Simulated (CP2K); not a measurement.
## A series of single points on ZrC

System: ZrC (Fm-3m, 2 atoms in the cell).
Method: Kohn-Sham DFT of a periodic cell, PBEsol, GTH-PBE with UZH-TZVP basis, no spin polarisation (CP2K 2026.2).

The 6 runs differ only in the geometry, by an even scaling of the cell at fixed fractional positions. The structure derives from an entry of the Crystallography Open Database.

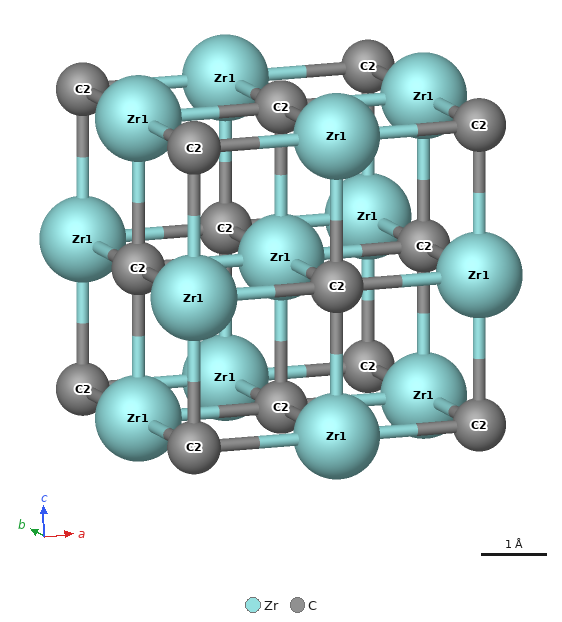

Figure 1. The structure of run 4 (ball-and-stick view of the cell 4 times as large as that of the calculation, set on its symmetry axes, seen slightly off an axis; atoms are numbered from 1 in the order of the input). An atom can appear more than once, as a periodic image.

### Input of run 4
```
&GLOBAL
  PROJECT zrc_eos
  RUN_TYPE ENERGY_FORCE
  PRINT_LEVEL LOW
&END GLOBAL
&FORCE_EVAL
  METHOD QS
  STRESS_TENSOR ANALYTICAL
  &DFT
    BASIS_SET_FILE_NAME BASIS_MOLOPT_UZH
    POTENTIAL_FILE_NAME POTENTIAL_UZH
    WFN_RESTART_FILE_NAME previous-RESTART.kp
    &MGRID
      CUTOFF 450
      REL_CUTOFF 60
      NGRIDS 4
    &END MGRID
    &QS
      METHOD GPW
      EPS_DEFAULT 1.0E-10
    &END QS
    &KPOINTS
      SCHEME MONKHORST-PACK 10 10 10
      GAMMA_CENTERED T
      SYMMETRY T
      SYMMETRY_BACKEND SPGLIB
    &END KPOINTS
    &SCF
      SCF_GUESS RESTART
      EPS_SCF 1.0E-6
      MAX_SCF 100
      ADDED_MOS 13
      CHOLESKY OFF
      EPS_EIGVAL 1.0E-7
      &DIAGONALIZATION ON
        ALGORITHM STANDARD
      &END DIAGONALIZATION
      &MIXING ON
        METHOD BROYDEN_MIXING
        ALPHA 0.4
        BETA 1.5
        NBUFFER 8
      &END MIXING
      &SMEAR ON
        METHOD FERMI_DIRAC
        ELECTRONIC_TEMPERATURE [K] 580.226
      &END SMEAR
    &END SCF
    &XC
      &XC_FUNCTIONAL
        &GGA_X_PBE_SOL
        &END GGA_X_PBE_SOL
        &GGA_C_PBE_SOL
        &END GGA_C_PBE_SOL
      &END XC_FUNCTIONAL
    &END XC
    &PRINT
      &KPOINTS ON
      &END KPOINTS
      &MULLIKEN ON
      &END MULLIKEN
      &MO ON
        ENERGIES T
        OCCUPATION_NUMBERS T
        &EACH
          QS_SCF 0
        &END EACH
        ADD_LAST NUMERIC
      &END MO
    &END PRINT
  &END DFT
  &SUBSYS
    &CELL
      ABC 3.3667654892 3.3667654892 3.3667654893
      ALPHA_BETA_GAMMA 60.0000000012 60.0000000005 59.9999999997
      PERIODIC XYZ
    &END CELL
    &COORD
      SCALED
      Zr  0.5000000000 0.5000000000 0.5000000000
      C   0.0000000000 0.0000000000 0.0000000000
    &END COORD
    &KIND Zr
      BASIS_SET TZVP-MOLOPT-PBE-GTH-q12
      POTENTIAL GTH-PBE-q12
    &END KIND
    &KIND C
      BASIS_SET TZVP-MOLOPT-PBE-GTH-q4
      POTENTIAL GTH-PBE-q4
    &END KIND
    &PRINT
      &ATOMIC_COORDINATES ON
      &END ATOMIC_COORDINATES
      &CELL ON
      &END CELL
      &SYMMETRY ON
      &END SYMMETRY
    &END PRINT
  &END SUBSYS
  &PRINT
    &FORCES ON
    &END FORCES
    &STRESS_TENSOR ON
    &END STRESS_TENSOR
  &END PRINT
&END FORCE_EVAL
```

Command:
```bash
OMP_NUM_THREADS=1 cp2k.psmp -i zrc_eos.inp -o zrc_eos.out
```

Lattice vectors (Å) and fractional positions of run 4:
```
   3.366765    0.000000    0.000000
   1.683383    2.915704    0.000000
   1.683383    0.971901    2.748953
Zr  0.500000  0.500000  0.500000
C   0.000000  0.000000  0.000000
```

Run 5 has the same physical settings and fractional positions; its lattice vectors (Å) are:
```
   3.388628    0.000000    0.000000
   1.694314    2.934638    0.000000
   1.694314    0.978213    2.766803
```

### Results, with one run withheld

| run | volume per atom (Å³) | free energy per atom, from the lowest run given (meV) | pressure (GPa) |
| --- | --- | --- | --- |
| 1 | 12.434 | 11.70 | 8.87 |
| 2 | 12.699 | 1.60 | 3.45 |
| 3 | 12.963 | 0.00 | −1.43 |
| 4 | 13.493 | 19.03 | −9.80 |
| 5 | 13.757 | ? | ? |
| 6 | 14.022 | 63.01 | −16.60 |

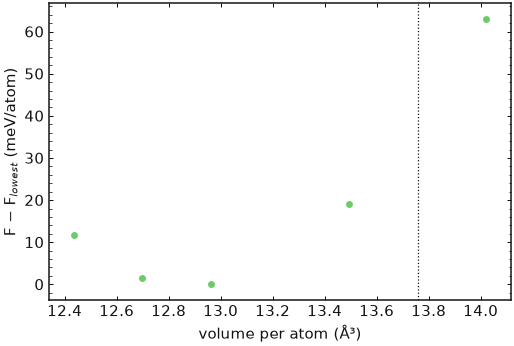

Figure 2. Free energy per atom of the runs given; the dotted line marks run 5.

Fit the runs given and predict run 5.

A cubic polynomial in V^(−2/3) (the Birch–Murnaghan form), fitted to the 5 runs given, misses them by under 0.01 meV per atom. With x = V^(−2/3) − 0.17993 Å⁻², it reads F = 2.2727 − 2583.9 x + 6.3494e+05 x² + 49331 x³ (meV per atom). At run 5 it gives 38.17 meV per atom, and the run itself gives 38.22. The slope of the fit gives a pressure −dF/dV of −13.37 GPa there, and the run prints −13.38 GPa. The fit has its minimum at 12.883 Å³ per atom, where V d²F/dV² gives 233 GPa: the bulk modulus at this level, since symmetry fixes the shape and the positions.

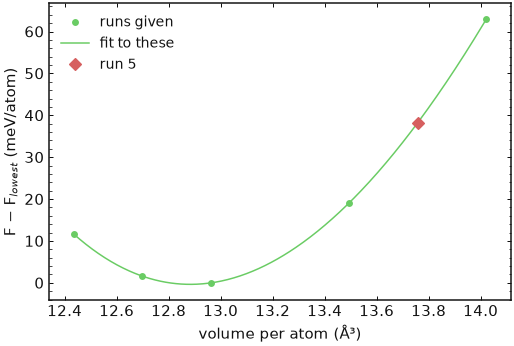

Figure 3. The fit and the withheld run.

### Some lines of the output (run 5)
```
[...]
 CELL| Volume [angstrom^3]:                                            27.514192
 CELL_REF| Volume [angstrom^3]:                                        27.514192
                        Smear method:                                FERMI_DIRAC
  Step     Update method      Time    Convergence         Total energy    Change
  Fermi energy:                                                 0.41347540397311
  Total energy:                                               -52.32406914197684
  Total energy (extrapolated to T->0):                        -52.32401916856289
 MO| E(Fermi):            0.413475 a.u.         11.251238 eV
 MO| Band gap:            0.239425 a.u.          6.515096 eV
 MO| Band gap:            0.172586 a.u.          4.696308 eV
 MO| Band gap:            0.145162 a.u.          3.950067 eV
 MO| Band gap:            0.214519 a.u.          5.837354 eV
 MO| Band gap:            0.235309 a.u.          6.403097 eV
 MO| Band gap:            0.182466 a.u.          4.965153 eV
```

Cost: 6 timed runs behind this (PBEsol single point; inputs of 2 atoms) needed 3.4 to 7.7 min of wall time each (median 4.7 min), on one thread of Arm Neoverse N1. The hosts were shared with other jobs.
